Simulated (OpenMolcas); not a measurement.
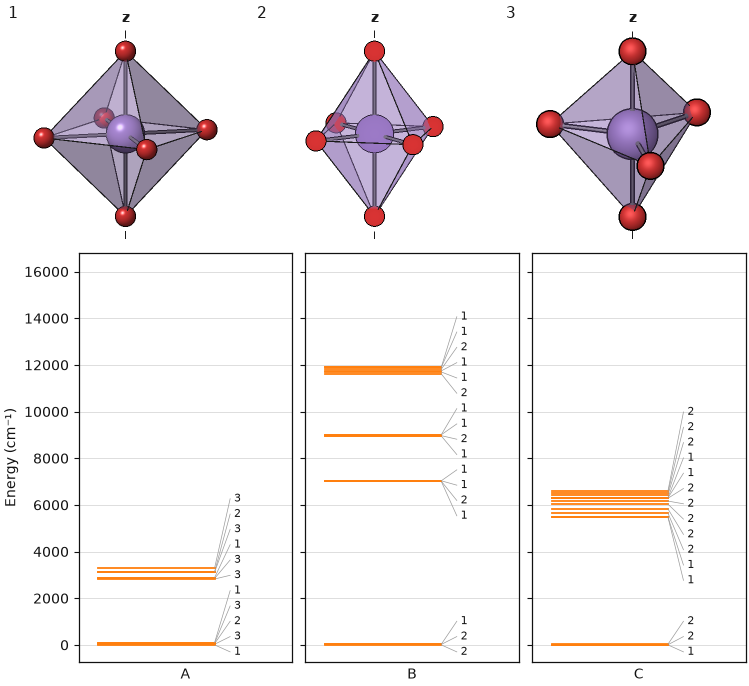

Mn³⁺ (3d⁴) among point charges in three arrangements (top) and its lowest levels in each (bottom, numbers are degeneracies). The calculation used state-averaged SS-CASPT2, IPEA shift 0.25, imaginary shift 0.1 hartree, closed shells 3s 3p correlated, active space 4 electrons in the shell 3d, basis ANO-RCC-VDZP, DKH2 scalar Hamiltonian, spin-orbit coupling by RASSI with atomic mean-field integrals (OpenMolcas).

(1) 6 point charges of −2 e at 2.14 Å, arranged as: octahedron (Oh)
(2) 6 point charges of −2.2 e at 1.79 Å, arranged as: tetragonal octahedron (D4h), axial distortion 1.2
(3) 5 point charges of −1.5 e at 1.66 Å, arranged as: trigonal bipyramid (D3h), axial distortion 1.03

### Match the level schemes to the arrangements.

A is (1). The ground level is A₁, non-degenerate, 100 % from states of spin multiplicity 5. The next level lies at 27 cm⁻¹ (T₁). B is (2). The ground level is doubly degenerate, 100 % from states of spin multiplicity 5. Its principal g values are 0.00, 0.00 and 7.55, easy-axis. The next level lies at 20 cm⁻¹ (E). C is (3). The ground level is A₁, non-degenerate, 100 % from states of spin multiplicity 5. The next level lies at 6.9 cm⁻¹ (E).

Caveat: point charges lack covalency, field too small at true ligand charges; small active space favours high spin, ground spin may be wrong.

Time and hardware: 3 timed runs behind this took 6.9 to 14 s of wall time each, on one thread (processor not recorded).
